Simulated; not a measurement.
Run report: C3H5Li, single-point calculation

The run: single-point calculation of C3H5Li. Method and program: RKS r2SCAN-D4/def2-TZVPP.

The geometry is a minimum found at another level. The geometry comes from this level: PBE0-D4/def2-TZVP.

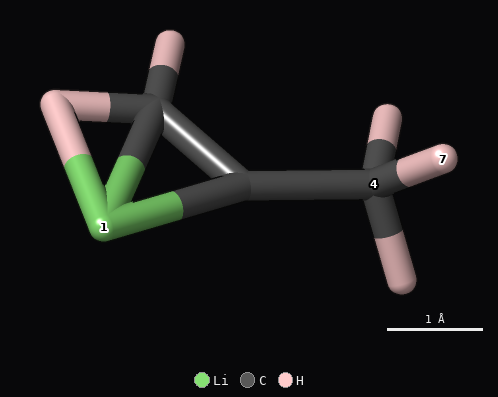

**Figure 1.** The structure as given in the input (stick view, seen at a tilt; atoms are numbered from 1 in the order of the input). Sticks mark near contacts. Bond lengths as drawn: C–C 1.34 to 1.49 Å, C–H 1.10 to 1.11 Å, C–Li 1.86 to 2.11 Å and H–Li 1.88 Å.

Input file
```yaml
crystal:
  periodic: [false, false, false]
  atoms:
    - {symbol: Li, position_ang: [-1.195401, 1.989658, 0.153967]}
    - {symbol: C, position_ang: [-0.375767, 0.317161, 0.224276]}
    - {symbol: C, position_ang: [0.296718, 0.852727, -0.805795]}
    - {symbol: C, position_ang: [-0.036884, -1.070347, 0.649771]}
    - {symbol: H, position_ang: [1.090701, 0.368662, -1.385816]}
    - {symbol: H, position_ang: [0.111708, 1.879596, -1.191951]}
    - {symbol: H, position_ang: [0.270773, -1.082237, 1.700724]}
    - {symbol: H, position_ang: [0.760876, -1.543056, 0.056103]}
    - {symbol: H, position_ang: [-0.922736, -1.712155, 0.598732]}
basis:
  gaussian: {orbitals: def2-TZVPP}
hamiltonian: {xc: r2scan, dispersion: d4}
```

Run on 2 threads of Arm Neoverse V1, 95 GiB of memory available, shared host.

Command:
```bash
dft run in.yaml --threads 2 --pin off --events-out ev --progress --plain --max-ram 4352MiB
```

Output
```
Functional definition: r2SCAN
  name "r2SCAN"
  cite "Furness, Kaplan, Ning, Perdew & Sun, J. Phys. Chem. Lett. 11, 8208 (2020) doi:10.1021/acs.jpclett.0c02405"
  cite "Furness, Kaplan, Ning, Perdew & Sun, J. Phys. Chem. Lett. 11, 9248 (2020) doi:10.1021/acs.jpclett.0c03077"
  parent r2scan
  parameter k0 = 0.174
  parameter k1 = 0.065
  parameter a1 = 4.9479
  exchange = r2scan_x(k0 = k0, k1 = k1, a1 = a1)
  correlation = r2scan_c
980 factors; their error is unknown
mean field evaluation 1: about -3381.1543 eV, gradient 7.2e1 eV
mean field evaluation 2: about -3325.2330 eV, gradient 1.3e2 eV
mean field evaluation 4: about -3393.9703 eV, gradient 1.8e1 eV
mean field evaluation 8: about -3394.7905 eV, gradient 6.8e-2 eV
mean field evaluation 16: about -3394.7739 eV, gradient 1.6e-5 eV
mean field -3394.77390399 eV, -124.7556399113 hartree, gradient 1.6e-5 eV, S^2 0.000000; 0 other end points of the search recorded, 0 dependent functions left out
reference -3394.77392381 eV, -124.7556406397 hartree; 13, 13 occupied and 169, 169 virtual orbitals, 980 factors
Total energy: -3394.80563738 eV, -124.7568060917 hartree
```

Results in brief

| quantity | value |
| --- | --- |
| outcome | converged |
| total energy | −3394.8056 eV |
| mean-field energy | −3394.7739 eV |
| dispersion energy | −0.0317 eV |
| SCF solution under orbital rotations | stable |
| wall time | 4.3 s (CPU time 8 s) |
| peak memory | 0.19 GiB |
